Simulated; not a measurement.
# Absorption coefficient of CsCl

CsCl in the cubic space group Pm3̄m, a = 4.123 Å. The response was computed with LDA, for independent particles, on a mesh of 8 × 8 × 8 k-points with the bands interpolated in between, with Gaussian lines of 0.17 eV full width. The curve follows from the dielectric function.

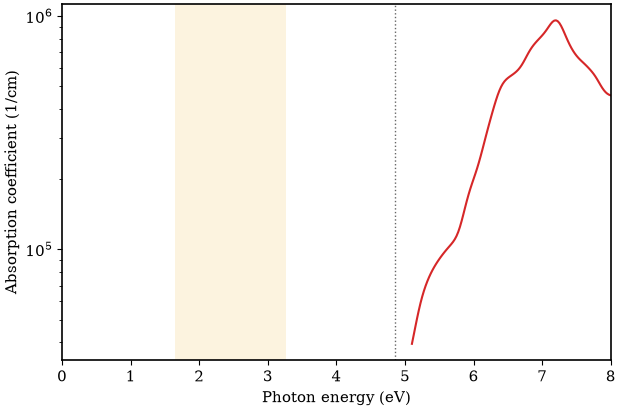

The dotted line marks the smallest vertical gap, 4.85 eV. The absorption curve is drawn from 5.1 eV on, since nearer the gap the width of the lines shapes it. At 6.0 eV the coefficient is 200000 per cm, so the intensity falls to 1/e within 49.8 nm. Visible light is shaded. All of it lies below the calculated gap, so a perfect crystal would be colourless at this level.

The attraction between electron and hole is left out; with a gap this wide it binds excitons that shape the first part of a measured spectrum. Local fields are left out too. LDA as a rule gives too small a gap, so direct absorption probably starts at a higher energy in the real crystal.

The run (SCF, optical response and bands, LDA, CsCl, 2 atoms, k-mesh 6×6×6, cutoff 420 eV, dense mesh 8×8×8) took 5.4 s on 4 threads of Arm Neoverse V2, shared host.
